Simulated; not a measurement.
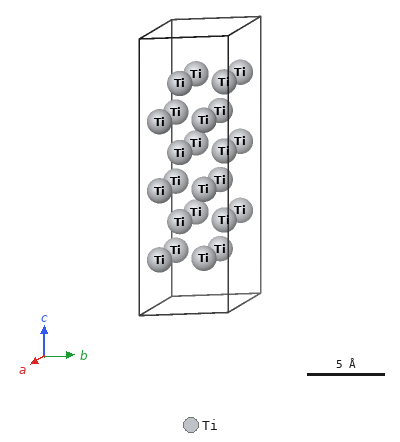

Fig. 1: The structure (spheres-only view of the 2 × 2 repeat of the cell, with the vacuum cut short, seen slightly off an axis).

# Single-point calculation of Ti

Ti (slab, 6 atoms in the cell), computed with DFT, PBE, plane waves, PAW, no spin polarisation.

The structure derives from a Materials Project entry. Figures and captions count atoms from 1; the log counts them from 0 in places.

Log
```
Engine: dft, x86_64-unknown-linux-gnu
Pseudopotentials: kind: paw
Pseudopotential: Ti, paw, valence charge 12, recommended cutoff 420 eV (normal), Ti.paw
Functional definition: PBE
  parameter kappa = 0.804
  parameter beta = 0.06672455060314922
  exchange = pbe_x(kappa = kappa, mu = beta*pi^2/3)
  correlation = pbe_c(beta = beta)
Crystal: 6 atoms, lattice volume = 199.163 Å³
Basis set: ecut = 420 eV, 3833 PW (Γ), exchange–correlation on 40×40×360 points (8 copies of the dense FFT grid, shifted against one another)
Bands: 44, of which v1, the nominal top of the filled ones, is band 36 counted from 1 (35 counted from 0)
Symmetry: 6 space group operations
k-points: 19 of 144 (time reversal used)
Non-local potential: Ti, projectors of the file, l = 0: 3, l = 1: 2, l = 2: 3, l = 3: 1
PAW form: soft (Blöchl's): semilocal exchange-correlation on the pseudo side does not see the compensation charge
PAW one-centre angular grid: Ti, 590 points (default); XC on 64 Gauss nodes
Initial density: superposition of atomic densities (neutral atoms: chi_scale 0, normalization atom), corrected by the library's trained network
Initial wavefunctions: pseudopotential atomic-orbital guess
Functional: x = pbe(κ = 0.804, μ = 0.2195149727645171), c = pbe(β = 0.06672455060314922)
SCF iter   1: F=—  HF=-14996.107554 eV  |F-HF|=—  |Δ(HF+E_count)|=         —  Δρ=1.05e-2  dr2=3.63e0  ethr=1.77e-3  p=0.000 e·Å  D=9.07e-14 V/Å  ΔV_dip=-0.00 eV  dr2_dipole=9.30e-7  V_vac-E_F(+/−)=4.14/4.14 eV  ⟨swp⟩=8.9  Hψ=3869  notcnv=0
efield: sawtooth ramp at fractional position 0.9800 (placed from the atoms, in the widest stretch of the axis that holds none; the zero of the levels goes with the place), width 0.0400; the density the first Hamiltonian is built on has a dipole p = 0.000 e·Å; the dipole correction subtracts the counter field D = 9.07e-14 V/Å, which shifts the + side's vacuum level by -0.00 eV against the − side's; the planar-averaged density in the ramp window peaks in size at 1.4e-4 e/Å³
preconditioner: auto → LDOS  [metal: Δε(μ)=0.017 eV  Ē_g=2.226 eV  σ=0.100 eV  W_gap=0.09  n_scr=18 (ndim 8)  ℏωp=12.9 eV  f_vac=0.418  D(μ)=12.13/eV (n_scr^D=142)  β=0.05 kept]
SCF iter   2: F=—  HF=-14996.103504 eV  |F-HF|=—  |Δ(HF+E_count)|=   4.05e-3  Δρ=9.87e-3  dr2=3.23e0  ethr=1.77e-3  p=0.000 e·Å  D=7.32e-7 V/Å  ΔV_dip=-0.00 eV  dr2_dipole=1.49e-8  V_vac-E_F(+/−)=4.16/4.15 eV  ⟨swp⟩=1.0  Hψ=988  notcnv=0  κ⁻¹=1.0e0(r=1)
SCF iter   3: F=—  HF=-14996.071142 eV  |F-HF|=—  |Δ(HF+E_count)|=   3.24e-2  Δρ=2.44e-3  dr2=1.01e-1  ethr=1.77e-3  p=0.000 e·Å  D=6.50e-6 V/Å  ΔV_dip=-0.00 eV  dr2_dipole=7.30e-7  V_vac-E_F(+/−)=4.35/4.35 eV  ⟨swp⟩=1.4  Hψ=831  notcnv=0  κ⁻¹=1.3e-5(r=2)
SCF iter   4: F=—  HF=-14996.071910 eV  |F-HF|=—  |Δ(HF+E_count)|=   7.68e-4  Δρ=2.47e-3  dr2=1.08e-2  ethr=1.41e-4  p=0.000 e·Å  D=7.60e-6 V/Å  ΔV_dip=-0.00 eV  dr2_dipole=8.95e-7  V_vac-E_F(+/−)=4.40/4.40 eV  ⟨swp⟩=1.7  Hψ=895  notcnv=0  κ⁻¹=7.1e-6(r=3)
SCF iter   5: F=—  HF=-14996.072172 eV  |F-HF|=—  |Δ(HF+E_count)|=   2.62e-4  Δρ=2.66e-3  dr2=1.37e-2  ethr=1.51e-5  p=0.000 e·Å  D=8.02e-6 V/Å  ΔV_dip=-0.00 eV  dr2_dipole=9.01e-7  V_vac-E_F(+/−)=4.40/4.40 eV  ⟨swp⟩=1.8  Hψ=963  notcnv=0  defer=1  κ⁻¹=1.8e-6(r=4)
SCF iter   6: F=—  HF=-14996.070860 eV  |F-HF|=—  |Δ(HF+E_count)|=   1.31e-3  Δρ=6.49e-4  dr2=9.07e-4  ethr=1.51e-5  p=0.000 e·Å  D=1.47e-6 V/Å  ΔV_dip=-0.00 eV  dr2_dipole=3.52e-8  V_vac-E_F(+/−)=4.42/4.42 eV  ⟨swp⟩=2.4  Hψ=1480  notcnv=0  defer=1  κ⁻¹=4.1e-8(r=5)
SCF iter   7: F=—  HF=-14996.070832 eV  |F-HF|=—  |Δ(HF+E_count)|=   2.82e-5  Δρ=5.65e-4  dr2=1.34e-3  ethr=1.26e-6  p=0.000 e·Å  D=2.15e-6 V/Å  ΔV_dip=-0.00 eV  dr2_dipole=4.81e-8  V_vac-E_F(+/−)=4.41/4.41 eV  ⟨swp⟩=2.0  Hψ=936  notcnv=0  defer=1  κ⁻¹=4.2e-8(r=6)
SCF iter   8: F=—  HF=-14996.070994 eV  |F-HF|=—  |Δ(HF+E_count)|=   1.62e-4  Δρ=4.47e-4  dr2=1.81e-3  ethr=1.26e-6  p=0.000 e·Å  D=5.10e-6 V/Å  ΔV_dip=-0.00 eV  dr2_dipole=6.67e-13  V_vac-E_F(+/−)=4.43/4.43 eV  ⟨swp⟩=1.5  Hψ=848  notcnv=0  defer=1  κ⁻¹=2.2e-8(r=7)
SCF iter   9: F=—  HF=-14996.070964 eV  |F-HF|=—  |Δ(HF+E_count)|=   3.08e-5  Δρ=2.27e-4  dr2=1.69e-4  ethr=1.26e-6  p=0.000 e·Å  D=7.08e-6 V/Å  ΔV_dip=-0.00 eV  dr2_dipole=2.41e-9  V_vac-E_F(+/−)=4.44/4.44 eV  ⟨swp⟩=1.8  Hψ=907  notcnv=0  defer=1  κ⁻¹=2.3e-8(r=7)
SCF iter  10: F=—  HF=-14996.070979 eV  |F-HF|=—  |Δ(HF+E_count)|=   1.48e-5  Δρ=1.38e-4  dr2=3.36e-4  ethr=2.34e-7  p=0.000 e·Å  D=5.56e-6 V/Å  ΔV_dip=-0.00 eV  dr2_dipole=1.72e-8  V_vac-E_F(+/−)=4.45/4.45 eV  ⟨swp⟩=2.3  Hψ=1099  notcnv=0  defer=1  κ⁻¹=1.4e-7(r=7)
SCF iter  11: F=—  HF=-14996.070980 eV  |F-HF|=—  |Δ(HF+E_count)|=   1.93e-6  Δρ=1.00e-4  dr2=3.26e-5  ethr=2.34e-7  p=0.000 e·Å  D=5.41e-6 V/Å  ΔV_dip=-0.00 eV  dr2_dipole=1.82e-8  V_vac-E_F(+/−)=4.45/4.45 eV  ⟨swp⟩=1.3  Hψ=846  notcnv=0  defer=1  κ⁻¹=4.7e-7(r=7)
SCF iter  12: F=—  HF=-14996.070976 eV  |F-HF|=—  |Δ(HF+E_count)|=   4.91e-6  Δρ=8.09e-5  dr2=2.25e-5  ethr=4.53e-8  p=0.000 e·Å  D=3.66e-6 V/Å  ΔV_dip=-0.00 eV  dr2_dipole=5.92e-9  V_vac-E_F(+/−)=4.46/4.46 eV  ⟨swp⟩=2.1  Hψ=997  notcnv=0  defer=9  κ⁻¹=2.7e-7(r=7)
SCF iter  13: F=—  HF=-14996.070978 eV  |F-HF|=—  |Δ(HF+E_count)|=   2.73e-6  Δρ=3.39e-5  dr2=3.59e-6  ethr=3.13e-8  p=0.000 e·Å  D=2.45e-6 V/Å  ΔV_dip=-0.00 eV  dr2_dipole=3.79e-11  V_vac-E_F(+/−)=4.46/4.46 eV  ⟨swp⟩=1.7  Hψ=907  notcnv=0  defer=9  κ⁻¹=1.0e-6(r=7)
SCF iter  14: F=—  HF=-14996.070978 eV  |F-HF|=—  |Δ(HF+E_count)|=   7.21e-8  Δρ=2.79e-5  dr2=2.11e-6  ethr=4.99e-9  p=0.000 e·Å  D=2.14e-6 V/Å  ΔV_dip=-0.00 eV  dr2_dipole=2.82e-12  V_vac-E_F(+/−)=4.46/4.46 eV  ⟨swp⟩=2.1  Hψ=987  notcnv=0  defer=9  κ⁻¹=5.4e-7(r=7)
SCF iter  15: F=-14996.070979 eV  HF=-14996.070979 eV  |F-HF|=2.88e-7  |Δ(HF+E_count)|=   3.58e-7  Δρ=9.09e-6  dr2=8.28e-8  ethr=1.39e-10  p=0.000 e·Å  D=1.49e-6 V/Å  ΔV_dip=-0.00 eV  dr2_dipole=1.32e-10  V_vac-E_F(+/−)=4.46/4.46 eV  ⟨swp⟩=9.6  Hψ=3754  notcnv=0
SCF 1 converged in 15 iterations: F = -14996.070979 eV  dr2 = 8.28e-8
  greatest PAW one-centre occupation: 0.999 electrons in one spin orbital (limit 2), on the Ti atom at site 3 (counted from 0), in its partial waves of l = 0
```

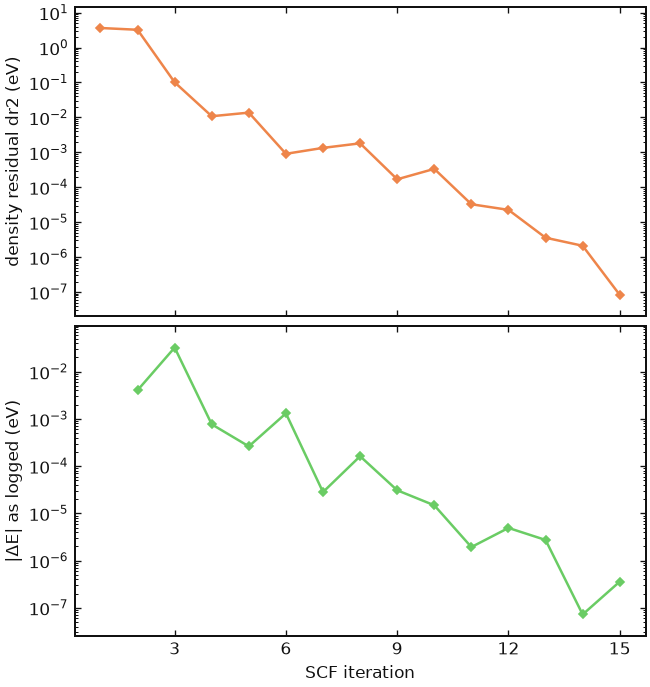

Fig. 2: Convergence of the self-consistent field: density residual dr2 and size of the energy change against the SCF iteration. The residual falls almost steadily, with no more than small rises.

```
SCF converged after 15 iterations
Stability not checked: this state was not tested for a lower state beside it, because the mixer in use, unlike msr1, does not test its closes by its own steps (another_mixer; see scf.mixing.algorithm and scf.lower_state_search)
Free energy (F): -14996.070979 eV
Harris-Foulkes:  -14996.070979 eV  (|F-HF|=2.88e-7)
Internal energy: -14996.015840 eV  (E = F + TS)
E sigma→0 (E₀):  -14996.043409 eV
Entropy (-TS):   -0.055139 eV (-9.190 meV/atom)
Fermi energy:    5.015318 eV
Dipole field:    D = 0.000017 V/Å  (p = 0.000019 e·Å, saw-weighted, corrected)
Work function:   Φ+ = 4.4581 eV   Φ− = 4.4586 eV
Levels:          The Fermi level and band energies are counted from a zero that moves with the ramp; work functions are not
--- Per-component energies (eV) ---
  E_band       = -1546.417630
  E_kinetic    = 1630.088742
  E_local      = -69277.913343  (includes V_loc(G=0)·N_el)
  E_nonlocal   = 50.280240
  E_hartree    = 33902.269813
  E_xc         = -581.840870
  E_vxc        = -727.597086  (∫ρ·V_xc dr)
  E_paw        = -6285.809132  (= ΣΔE_a)
  E_vpaw       = -1025.818868  (= ΣTr[D̂ρ^β])
  E_aug_tail   = 0.000698  (compensation charges beyond the density's cutoff)
  E_efield     = 0.000000  (sawtooth field / dipole correction)
  E_vefield    = 0.000000  (∫n·V_field dr)
  E_ewald      = 25566.908011
  E_smearing   = -0.055139  (= −TS)
  E_closure    = -0.000000  (closes the sum)
  Σ components = -14996.070979   (vs F -14996.070979, Δ=0.00e0)
--- Forces (eV/Å), atoms counted from 1 ---
  atom   1  Ti     0.00000000     0.00000000     0.52898743
  atom   2  Ti     0.00000000    -0.00000000    -0.61153501
  atom   3  Ti     0.00000000     0.00000000     0.06613191
  atom   4  Ti     0.00000000    -0.00000000    -0.06613502
  atom   5  Ti     0.00000000     0.00000000     0.61153193
  atom   6  Ti     0.00000000    -0.00000000    -0.52898790
  max |Σ_I F_I| component: 6.66e-6 eV/Å
--- Stress (GPa, compression-positive) ---
       -1.299190       0.000000       0.000000
        0.000000      -1.299190      -0.000000
        0.000000      -0.000000      -1.639016
  P = ⅓ Tr σ = -1.4125 GPa (-14.125 kbar)
--- Band table (eV; the first three rows and the last of 19) ---
  k-point 0: bands = ["-51.9122", "-51.9122", "-51.7799", "-51.7302", "-51.6811", "-51.6617", "-28.3975", "-28.3560", "-28.2477", "-28.0464", "-27.8745", "-27.8745", "-27.8745", "-27.8745", "-27.8412", "-27.7473", "-27.7473", "-27.7274", "-27.7128", "-27.7128", "-27.6786", "-27.6786", "-27.6622", "-27.6622", "-0.9733", "-0.4231", "0.3335", "1.1900", "1.9113", "2.2677", "4.8894", "4.9097", "5.2150", "5.3107", "5.5887", "5.6607", "5.6691", "5.6691", "5.6810", "5.6810", "5.7799", "5.7799", "5.8098", "5.8098"]
  k-point 1: bands = ["-51.9072", "-51.9071", "-51.7736", "-51.7251", "-51.6771", "-51.6586", "-28.3850", "-28.3477", "-28.2438", "-28.0516", "-27.9131", "-27.9045", "-27.8822", "-27.8821", "-27.8446", "-27.7763", "-27.7569", "-27.7384", "-27.7344", "-27.7206", "-27.6975", "-27.6903", "-27.6845", "-27.6668", "-0.7819", "-0.2381", "0.5111", "1.3630", "2.0818", "2.4278", "4.8213", "4.8472", "5.1009", "5.1511", "5.3586", "5.4811", "5.5070", "5.5907", "5.6194", "5.7728", "5.7859", "5.7907", "5.9031", "5.9240"]
  k-point 2: bands = ["-51.8933", "-51.8933", "-51.7562", "-51.7112", "-51.6665", "-51.6504", "-28.3504", "-28.3256", "-28.2350", "-28.0766", "-28.0025", "-27.9811", "-27.9030", "-27.9029", "-27.8877", "-27.8510", "-27.7941", "-27.7855", "-27.7824", "-27.7485", "-27.7416", "-27.7258", "-27.7011", "-27.6800", "-0.2338", "0.2863", "1.0051", "1.8337", "2.5399", "2.8487", "4.4640", "4.5619", "4.7899", "4.8647", "5.0166", "5.1580", "5.1959", "5.3690", "5.5918", "5.6773", "5.9358", "5.9591", "6.0243", "6.0484"]
  k-point 18: bands = ["-51.8268", "-51.8268", "-51.6515", "-51.6515", "-51.6197", "-51.6197", "-28.2434", "-28.2434", "-28.2307", "-28.2307", "-28.2069", "-28.2057", "-28.1424", "-28.1424", "-28.1111", "-28.0396", "-28.0160", "-28.0160", "-27.9688", "-27.9260", "-27.8765", "-27.8765", "-27.8022", "-27.8022", "3.4066", "3.5982", "3.6842", "3.6842", "3.7371", "3.7444", "3.7867", "3.8355", "3.8355", "4.3090", "4.3090", "4.8600", "4.8600", "5.0931", "5.0931", "5.1096", "5.1109", "5.2959", "5.2959", "6.5099"]
```

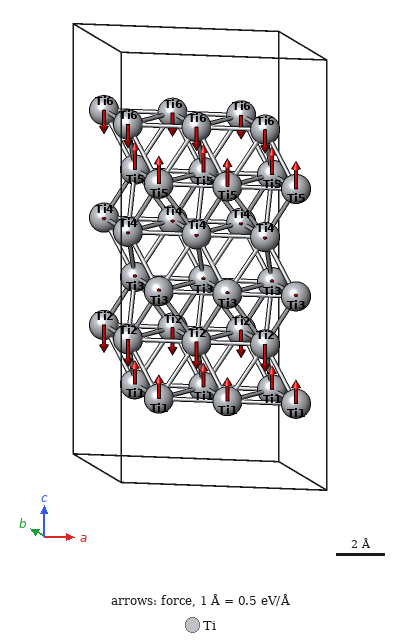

Fig. 3: Forces on the atoms as red arrows (ball-and-stick view of the 3 × 2 repeat of the cell, with the vacuum cut short, seen slightly off an axis; atoms are numbered from 1 in the order of the input). The largest act on Ti2, Ti5 (0.61 eV/Å); Ti1, Ti6 (0.53 eV/Å). The geometry is not a stationary point of this energy.

The run was set up as follows.

Input file
```yaml
crystal:
  lattice:
    - [2.9390512758, 0.0, 0.0]
    - [-1.4695256379, 2.5452930679, 0.0]
    - [0.0, 0.0, 26.6233947077]
  atoms:
    - { symbol: Ti, position: [0.6666666667, 0.3333333333, 0.2817071257] }
    - { symbol: Ti, position: [0.3333333333, 0.6666666667, 0.3690242754] }
    - { symbol: Ti, position: [0.6666666667, 0.3333333333, 0.4563414251] }
    - { symbol: Ti, position: [0.3333333333, 0.6666666667, 0.5436585749] }
    - { symbol: Ti, position: [0.6666666667, 0.3333333333, 0.6309757246] }
    - { symbol: Ti, position: [0.3333333333, 0.6666666667, 0.7182928743] }
basis:
  ecutwfc: 420
kpoints:
  mp_grid: { grid: [12, 12, 1] }
hamiltonian:
  xc: pbe
scf:
  occupations: { method: gaussian, width: 0.1 }
  mixing: { algorithm: anderson, beta: 0.05 }
output:
  forces: true
  eigenvalues: true
  stress: true
efield:
  axis: 3
  dipole_correction: true
  ramp_width: 0.04
```

Command:
```bash
dft run input.yaml --threads 4 --pin off --max-ram 8192MiB --backend cpu --events-out ev --progress --plain --runs-dir out
```

Key numbers

```csv
quantity,value
outcome,converged
electrons treated,72
free energy,−14996.0710 eV
Fermi energy,5.015 eV
gap on the k-point mesh,none (metallic)
largest force (length of the vector),0.612 eV/Å
hardware,"4 threads of Intel Xeon (Granite Rapids), 176 GiB of memory available, shared host"
wall time,3.5 s (CPU time 12 s)
peak memory,0.57 GiB
```

Notes

Settings chosen away from the usual ones: scf.mixing.algorithm set to anderson; scf.mixing.beta set to 0.05.
